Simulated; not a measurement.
Input of the run:

```
crystal:
  lattice:
    - [3.9946356635, 0.0, 0.0]
    - [0.0, 3.9946356635, 0.0]
    - [0.0, 0.0, 3.9946356635]
  atoms:
    - { symbol: Mn, position: [0.0, 0.5, 0.5], spin: 3.64 }
    - { symbol: Mn, position: [0.5, 0.0, 0.5], spin: 3.64 }
    - { symbol: Mn, position: [0.5, 0.5, 0.0], spin: 3.64 }
    - { symbol: Pd, position: [0.0, 0.0, 0.0], spin: 0.38 }
    - { symbol: "N", position: [0.5, 0.5, 0.5] }
basis:
  ecutwfc: 500
kpoints:
  mp_grid: { grid: [10, 10, 10] }
  band_path:
    path:
      - [[0.0, 0.0, 0.0], [0.0, 0.5, 0.0], [0.5, 0.5, 0.0], [0.0, 0.0, 0.0], [0.5, 0.5, 0.5], [0.0, 0.5, 0.0]]
      - [[0.5, 0.5, 0.5], [0.5, 0.5, 0.0]]
    npoints: 14
hamiltonian:
  xc: r2scan
scf:
  occupations: { method: gaussian, width: 0.1 }
  n_extra_bands: 12
output:
  forces: true
  stress: true
  eigenvalues: true
  populations: true
  dos: { projected: true, de: 0.02, nscf_kmesh: { grid: [15, 15, 15] } }
  bader: true
  write_density: true
  write_potential: true
  elf: true
  volumetric_format: npy
magnetization:
  spin_polarized: true
checkpoint:
  read: start.run
  write: ck
  compress: false
  write_wavefunctions: false
  write_every: 100000
```

Run as:
```bash
dft run input.yaml --threads 1 --pin off --max-ram 2560MiB --backend cpu --events-out ev --progress --plain --runs-dir out
```

What will the band structure and density of states look like? The path is Γ–X–M–Γ–R–X|R–M.

A metal: 2 spin-up and 3 spin-down bands cross the Fermi level along this path. At Γ the nearest levels lie 0.88 eV below and 0.51 eV above the Fermi level. The density of states at the Fermi level isn't well fixed here: it changes fast, and within 0.3 eV it runs from 1.4 to 5.8 per eV and cell. The two spin channels differ: the cell has a net moment of 11.3 μB, with spin up in the majority.

The run may have settled in a state above the lowest, so this need not be the ground state. A lower state was found for this cell.

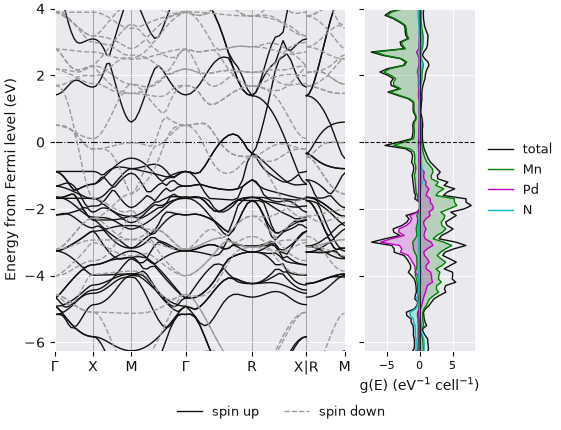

Band structure and density of states. Energies are counted from the Fermi level. The partial curves are projected on Löwdin-orthogonalised atomic shells. Spin-down states are drawn negative.

Run time: the calculation behind this (5 atoms in its input, 2 SCF iterations) took 2.3 min of wall time on one thread of Arm Neoverse V1, with a peak memory of 0.7 GiB. The host was shared with other jobs. The program was a development build.
